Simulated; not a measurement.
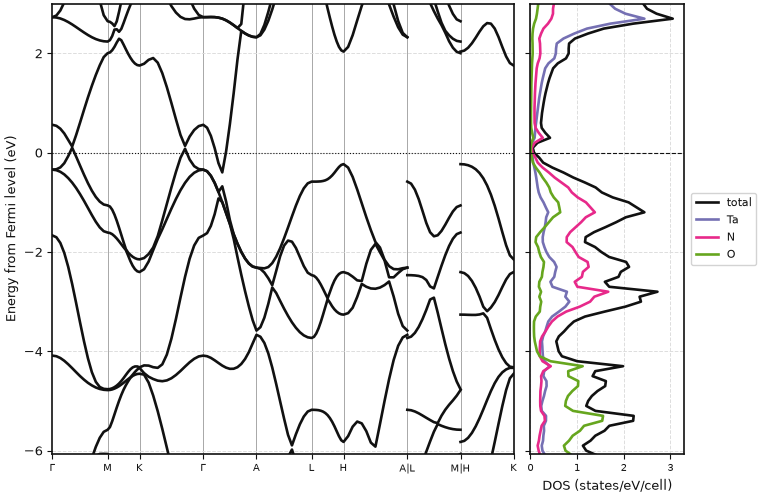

Band structure and density of states. Energies are counted from the Fermi level. The partial curves are projected on Löwdin-orthogonalised atomic shells.

System: TaNO, space group P-6m2, 3 atoms in the cell; a = 3.39 Å, b = 3.39 Å, c = 3.04 Å, α = 90.00°, β = 90.00°, γ = 120.00°.

DFT PBE, scalar-relativistic, plane waves, PAW, no spin polarisation, 18×18×16 k mesh, 420 eV cutoff, Gaussian smearing of 0.1 eV.

> Metal, semiconductor or insulator?

A metal: bands cross the Fermi level along this path.

> What is the density of states at the Fermi level?

The density of states at the Fermi level isn't well fixed here: it changes fast, and within 0.3 eV it runs from 0.051 to 0.47 per eV and cell.

The structure is an invented one, so it need not be a known or stable phase. Spin-orbit coupling is left out, which matters for Ta.

The PBE single point behind this (3 atoms in its input) took 74 s on one thread of Intel Xeon at 2.7 GHz, with a peak memory of 0.51 GiB. The host was shared with other jobs. The program was a development build.
